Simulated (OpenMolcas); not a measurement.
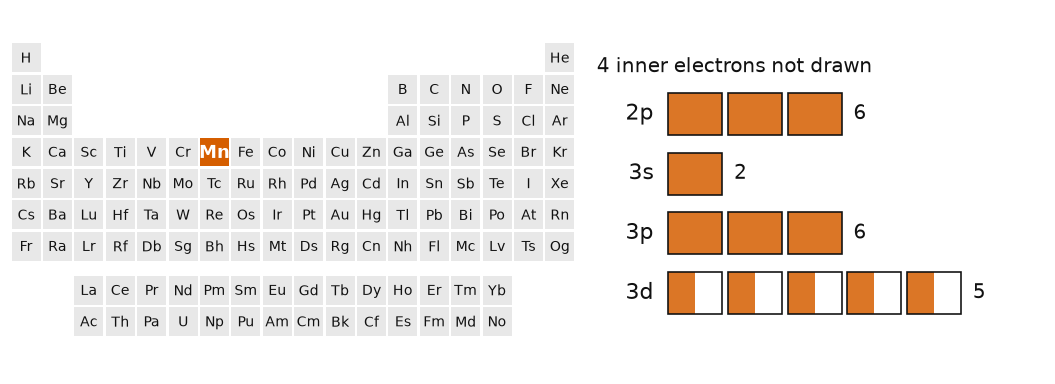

Left, the place of manganese in the periodic table; right, the outer shells of the leading configuration of the lowest level: a box for each of the 2l + 1 orbitals, shaded by the share of the shell that is filled, with the electron count at the right.

## Multiconfigurational calculation for Mn²⁺ (part 1 of 2)

Mn²⁺, among 6 point charges of −1 e at 1.96 Å, octahedron (Oh), whose field is part of the energies. Computed at this level: state-averaged CASSCF, active space 5 electrons in the shell 3d, basis ANO-RCC-VDZP, DKH2 scalar Hamiltonian, spin-orbit coupling by RASSI with atomic mean-field integrals (OpenMolcas).

Key numbers:

- outcome: converged
- energy of the lowest spin-free term: −1159.84509 hartree
- energy of the lowest spin-orbit level: −1159.84515 hartree
- largest spread among components of a term: 0.0 cm⁻¹
- hardware: 1 thread of Intel Xeon (Sapphire Rapids), 64 GiB of memory available, shared host
- wall time: 25 s

Notes:

Without dynamic correlation the splittings between terms come out too large, often by 20 to 50 %. To bear in mind: point charges lack covalency, field too small at true ligand charges; small active space favours high spin, ground spin may be wrong.

The input:
```
&GATEWAY
Coord
1

Mn 0.0 0.0 0.0
Basis=ANO-RCC-VDZP
Group=XYZ
NoMove
AngMom=0.0 0.0 0.0
AMFI
XField
3 Angstrom 0
1.960000 0.000000 0.000000 -1.000000
0.000000 1.960000 0.000000 -1.000000
0.000000 0.000000 1.960000 -1.000000
&SEWARD
&RASSCF
FileOrb=start.orb
Symmetry=1
Spin=6
nActEl=5 0 0
Inactive=3 6
Ras2=5 0
CIRoot=1 1 1
SDav=1
CIMx=300
Iter=120 100
PrWF=0.3
OrbListing=Nothing
MaxOrb=0
>>> COPY $Project.JobIph JOB001
&RASSCF
FileOrb=start.orb
Symmetry=1
Spin=4
nActEl=5 0 0
Inactive=3 6
Ras2=5 0
CIRoot=24 24 1
SDav=24
CIMx=300
Iter=120 100
PrWF=0.3
OrbListing=Nothing
MaxOrb=0
>>> COPY $Project.JobIph JOB002
&RASSCF
FileOrb=start.orb
Symmetry=1
Spin=2
nActEl=5 0 0
Inactive=3 6
Ras2=5 0
CIRoot=75 75 1
SDav=75
CIMx=300
Iter=120 100
PrWF=0.3
OrbListing=Nothing
MaxOrb=0
>>> COPY $Project.JobIph JOB003
&RASSI
NrOfJobIphs=3 1 24 75
1
1 2 3 4 5 6 7 8 9 10 11 12 13 14 15 16 17 18 19 20 21 22 23 24
1 2 3 4 5 6 7 8 9 10 11 12 13 14 15 16 17 18 19 20 21 22 23 24 25 26 27
28 29 30 31 32 33 34 35 36 37 38 39 40 41 42 43 44 45 46 47 48 49 50 51
52 53 54 55 56 57 58 59 60 61 62 63 64 65 66 67 68 69 70 71 72 73 74 75
IphNames
JOB001
JOB002
JOB003
EJob
SpinOrbit
DIPRint=1.0
SOCoupling=1000.0
Subsets=2
Property=9
'ANGMOM' 1 'ANGMOM' 2 'ANGMOM' 3 'MLTPL  1' 1 'MLTPL  1' 2 'MLTPL  1' 3
'AMFI' 1 'AMFI' 2 'AMFI' 3
SOProperty=3
'ANGMOM' 1 'ANGMOM' 2 'ANGMOM' 3
```

The file start.orb holds starting orbitals from an earlier step. A driver script formed the levels outside the program, from RASSI's spin-orbit matrix and the active-space energies, averaged over the components of each term or state.

Command:
```bash
OMP_NUM_THREADS=1 MOLCAS_MEM=1689 MOLCAS_PROJECT=a pymolcas a.inp > a.log  # once for each step of the input, in one work folder
```

Output (extracts):
```
--- SEWARD ---
Basis set label: MN.ANO-RCC...5S4P2D1F.

      Electronic valence basis set:
      ------------------
      Associated Effective Charge  25.000000 au
      Associated Actual Charge     25.000000 au
      Nuclear Model: Point charge

      Shell  nPrim  nBasis  Cartesian Spherical Contaminant
         s      21       5        X
         p      15       4        X
         d      10       2                 X
         f       6       1                 X
                  Relativistic Douglas-Kroll-Hess integrals:
                    - DKH order of Hamiltonian: 2
                    - DKH order of Properties : 0
                  Atomic mean-field integrals
--- RASSCF ---
Wave function specifications:
      -----------------------------

      Number of closed shell electrons          18
      Number of electrons in active shells       5
      Max number of holes in RAS1 space          0
      Max nr of electrons in RAS3 space          0
      Number of inactive orbitals                9
      Number of active orbitals                  5
      Number of secondary orbitals              20
      Spin quantum number                      2.5
      State symmetry                             1
Orbital specifications:
      -----------------------

      Symmetry species                           1   2
                                                ag  au
      Frozen orbitals                            0   0
      Inactive orbitals                          3   6
      Active orbitals                            5   0
      RAS1 orbitals                              0   0
      RAS2 orbitals                              5   0
      RAS3 orbitals                              0   0
      Secondary orbitals                         7  13
      Deleted orbitals                           0   0
      Number of basis functions                 15  19
      Number of CSFs                             1
      Number of root(s) required                 1
      Iter CI   SX   CI       RASSCF       Energy    max ROT     max BLB   max BLB  Level Ln srch  Step   QN
          iter iter root      energy       change     param      element    value   shift minimum  type update
 Nr of preliminary CI iterations:   1
      Total energies have been shifted. Add                -1000.00 au
        1   1    5    1  -159.82197345    0.00E+00  -7.23E-02    8  15 1  1.13E-01*  0.27   0.00    SX    NO
        2   1    5    1  -159.83955276   -1.76E-02*  2.61E-02    6  12 2  1.03E-01*  0.39   0.00    SX    NO
        3   1    5    1  -159.84380224   -4.25E-03*  1.49E-02    6  12 2 -3.86E-02*  0.33   0.00    SX    NO
        4   1    5    1  -159.84473390   -9.32E-04*  7.07E-03    6  12 2  2.31E-02*  0.36   0.00    SX    NO
        5   1    5    1  -159.84499376   -2.60E-04* -2.37E-03    6  12 2 -1.13E-02*  0.34   0.66    QN   YES
        6   1    4    1  -159.84508491   -9.11E-05* -1.74E-04    8  15 1  2.78E-04*  0.35   1.01    QN   YES
        7   1    3    1  -159.84508506   -1.52E-07* -8.81E-05    8  15 1  8.16E-05   0.35   1.51    LS   YES
        8   1    4    1  -159.84508508   -1.94E-08* -1.70E-05    6  12 2  3.56E-05   0.35   1.00    QN   YES
        9   1    3    1  -159.84508508   -2.12E-09  -2.13E-06    4   7 2  3.11E-06   0.35   1.08    QN   YES
      Convergence after  9 iterations
       10   1    3    1  -159.84508508   -3.34E-11  -2.13E-06    6  12 2 -1.43E-06   0.35   1.08    QN   YES
      Natural orbitals and occupation numbers for root  1
      sym 1:   1.000000   1.000000   1.000000   1.000000   1.000000
::    RASSCF root number  1 Total energy:  -1159.84508508
--- RASSCF ---
Wave function specifications:
      -----------------------------

      Number of closed shell electrons          18
      Number of electrons in active shells       5
      Max number of holes in RAS1 space          0
      Max nr of electrons in RAS3 space          0
      Number of inactive orbitals                9
      Number of active orbitals                  5
      Number of secondary orbitals              20
      Spin quantum number                      1.5
      State symmetry                             1
Orbital specifications:
      -----------------------

      Symmetry species                           1   2
                                                ag  au
      Frozen orbitals                            0   0
      Inactive orbitals                          3   6
      Active orbitals                            5   0
      RAS1 orbitals                              0   0
      RAS2 orbitals                              5   0
      RAS3 orbitals                              0   0
      Secondary orbitals                         7  13
      Deleted orbitals                           0   0
      Number of basis functions                 15  19
      Number of CSFs                            24
      Number of root(s) required                24
      Iter CI   SX   CI       RASSCF       Energy    max ROT     max BLB   max BLB  Level Ln srch  Step   QN
          iter iter root      energy       change     param      element    value   shift minimum  type update
 Nr of preliminary CI iterations:   1
      Total energies have been shifted. Add                -1000.00 au
        1   1    3    0  -159.66031651    0.00E+00   1.54E-02    8  15 1 -2.38E-02*  0.34   0.00    SX    NO
        2   1    5    0  -159.66163923   -1.32E-03* -4.07E-03    6  10 2 -2.50E-02*  0.32   0.00    SX    NO
        3   1    5    0  -159.66183950   -2.00E-04*  3.33E-03    6  10 2  7.41E-03*  0.33   0.00    SX    NO
        4   1    5    0  -159.66188746   -4.80E-05*  1.51E-03    6  10 2 -5.56E-03*  0.32   0.00    SX    NO
        5   1    4    0  -159.66190059   -1.31E-05*  5.83E-04    6  10 2  2.63E-03*  0.33   0.65    QN   YES
        6   1    3    0  -159.66190606   -5.46E-06*  1.86E-05    6  10 2 -5.01E-05   0.32   1.01    QN   YES
        7   1    3    0  -159.66190606   -5.82E-09  -5.53E-06    6  10 2 -1.75E-05   0.32   1.33    QN   YES
      Convergence after  7 iterations
        8   1    3    0  -159.66190606   -4.22E-10  -5.53E-06    8  15 1  3.21E-07   0.32   1.33    QN   YES
      Natural orbitals and occupation numbers for root  1
      sym 1:   1.012374   1.550438   0.793968   1.208052   0.435167
      Natural orbitals and occupation numbers for root  2
      sym 1:   1.017261   1.599602   0.386939   1.153495   0.842702
      Natural orbitals and occupation numbers for root  3
      sym 1:   1.437238   1.000999   0.558782   1.332987   0.669995
::    RASSCF root number  1 Total energy:  -1159.70738607
::    RASSCF root number  2 Total energy:  -1159.70738607
::    RASSCF root number  3 Total energy:  -1159.70738607
::    RASSCF root number  4 Total energy:  -1159.70206783
::    RASSCF root number  5 Total energy:  -1159.70206783
::    RASSCF root number  6 Total energy:  -1159.70206783
::    RASSCF root number  7 Total energy:  -1159.70052711
::    RASSCF root number  8 Total energy:  -1159.70052711
::    RASSCF root number  9 Total energy:  -1159.69998760
::    RASSCF root number 10 Total energy:  -1159.67150577
::    RASSCF root number 11 Total energy:  -1159.67150577
::    RASSCF root number 12 Total energy:  -1159.67150577
::    RASSCF root number 13 Total energy:  -1159.66788564
::    RASSCF root number 14 Total energy:  -1159.66788564
::    RASSCF root number 15 Total energy:  -1159.66788564
::    RASSCF root number 16 Total energy:  -1159.66448011
::    RASSCF root number 17 Total energy:  -1159.66448011
::    RASSCF root number 18 Total energy:  -1159.60457274
::    RASSCF root number 19 Total energy:  -1159.60457274
::    RASSCF root number 20 Total energy:  -1159.60457274
::    RASSCF root number 21 Total energy:  -1159.59889116
::    RASSCF root number 22 Total energy:  -1159.59889116
::    RASSCF root number 23 Total energy:  -1159.59889116
::    RASSCF root number 24 Total energy:  -1159.59881583
--- RASSCF ---
Wave function specifications:
      -----------------------------

      Number of closed shell electrons          18
      Number of electrons in active shells       5
      Max number of holes in RAS1 space          0
      Max nr of electrons in RAS3 space          0
      Number of inactive orbitals                9
      Number of active orbitals                  5
      Number of secondary orbitals              20
      Spin quantum number                      0.5
      State symmetry                             1
Orbital specifications:
      -----------------------

      Symmetry species                           1   2
                                                ag  au
      Frozen orbitals                            0   0
      Inactive orbitals                          3   6
      Active orbitals                            5   0
      RAS1 orbitals                              0   0
      RAS2 orbitals                              5   0
      RAS3 orbitals                              0   0
      Secondary orbitals                         7  13
      Deleted orbitals                           0   0
      Number of basis functions                 15  19
      Number of CSFs                            75
      Number of root(s) required                75
      Iter CI   SX   CI       RASSCF       Energy    max ROT     max BLB   max BLB  Level Ln srch  Step   QN
          iter iter root      energy       change     param      element    value   shift minimum  type update
 Nr of preliminary CI iterations:   1
      Total energies have been shifted. Add                -1000.00 au
        1   1    3    0  -159.55294397    0.00E+00   9.15E-03    6  13 1 -1.41E-02*  0.32   0.00    SX    NO
        2   1    5    0  -159.55340212   -4.58E-04* -2.35E-03    6  10 2 -1.51E-02*  0.31   0.00    SX    NO
        3   1    5    0  -159.55347550   -7.34E-05* -2.00E-03    6  10 2  4.88E-03*  0.31   0.00    SX    NO
        4   1    5    0  -159.55349447   -1.90E-05* -9.51E-04    6  10 2 -3.61E-03*  0.31   0.00    SX    NO
        5   1    4    0  -159.55350009   -5.62E-06* -3.69E-04    6  10 2  1.81E-03*  0.31   0.64    QN   YES
        6   1    3    0  -159.55350265   -2.56E-06* -8.45E-06    6  10 2 -2.85E-05   0.31   1.00    QN   YES
        7   1    3    0  -159.55350265   -1.67E-09  -2.25E-06    6  10 2 -9.29E-06   0.31   1.33    QN   YES
      Convergence after  7 iterations
        8   1    3    0  -159.55350265   -1.18E-10  -2.25E-06    6   7 2  9.22E-08   0.31   1.33    QN   YES
      Natural orbitals and occupation numbers for root  1
      sym 1:   1.005127   1.614987   0.387271   1.619128   0.373488
      Natural orbitals and occupation numbers for root  2
      sym 1:   1.600705   1.616289   0.395254   1.016283   0.371470
      Natural orbitals and occupation numbers for root  3
      sym 1:   1.592759   1.025308   0.364599   1.609658   0.407675
::    RASSCF root number  1 Total energy:  -1159.64831037
::    RASSCF root number  2 Total energy:  -1159.64831037
::    RASSCF root number  3 Total energy:  -1159.64831037
::    RASSCF root number  4 Total energy:  -1159.64510643
::    RASSCF root number  5 Total energy:  -1159.64349667
::    RASSCF root number  6 Total energy:  -1159.64349667
::    RASSCF root number  7 Total energy:  -1159.64349667
::    RASSCF root number  8 Total energy:  -1159.64271042
::    RASSCF root number  9 Total energy:  -1159.64271042
::    RASSCF root number 10 Total energy:  -1159.64271042
::    RASSCF root number 11 Total energy:  -1159.64128527
::    RASSCF root number 12 Total energy:  -1159.64128527
::    RASSCF root number 13 Total energy:  -1159.63899044
::    RASSCF root number 14 Total energy:  -1159.62234009
::    RASSCF root number 15 Total energy:  -1159.62234009
::    RASSCF root number 16 Total energy:  -1159.62234009
::    RASSCF root number 17 Total energy:  -1159.61646603
::    RASSCF root number 18 Total energy:  -1159.61646603
::    RASSCF root number 19 Total energy:  -1159.60911830
::    RASSCF root number 20 Total energy:  -1159.60911830
::    RASSCF root number 21 Total energy:  -1159.60911830
::    RASSCF root number 22 Total energy:  -1159.60401998
::    RASSCF root number 23 Total energy:  -1159.60273419
::    RASSCF root number 24 Total energy:  -1159.60273419
::    RASSCF root number 25 Total energy:  -1159.60273419
::    RASSCF root number 26 Total energy:  -1159.59494411
::    RASSCF root number 27 Total energy:  -1159.59494411
::    RASSCF root number 28 Total energy:  -1159.59494411
::    RASSCF root number 29 Total energy:  -1159.59226446
::    RASSCF root number 30 Total energy:  -1159.59226446
```

(Continued in part 2.)
